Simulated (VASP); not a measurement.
# Sn: electron bands

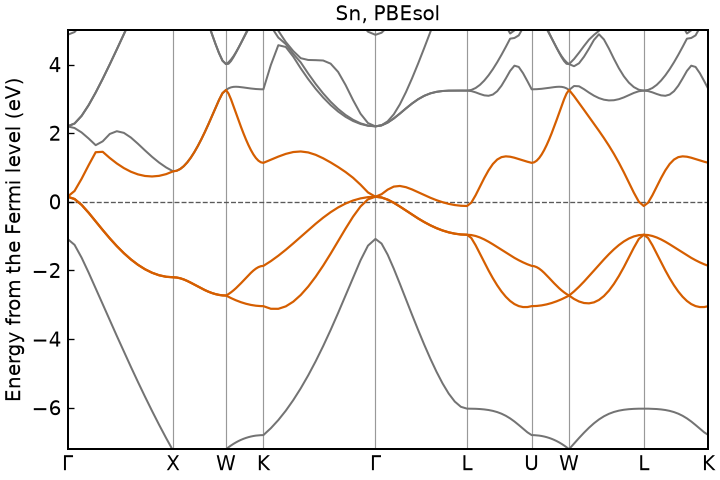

Sn, cubic, space group Fd3̄m (No. 227), with a = 6.635 Å. These bands were calculated in VASP with the PBEsol functional (10 × 10 × 10 k-points). Zero is the Fermi level.

Three bands cross the Fermi level on these lines, so there is no gap. The lowest of them runs from −3.12 eV between K and Γ (about 13 % of the way from K) to 0.15 eV at Γ. Another, higher up, runs from −2.73 eV at W to 0.15 eV at Γ. Spin–orbit coupling is left out; with Sn in the crystal it would split and shift some of these bands, gaps included.

Measured cost: 52 s on 2 MPI ranks of Intel Xeon Platinum 8259CL at 2.50GHz (Skylake/Cascade Lake), shared host (VASP, SCF and bands, PBEsol, Sn, 2 atoms, k-mesh 10×10×10, cutoff 400 eV).
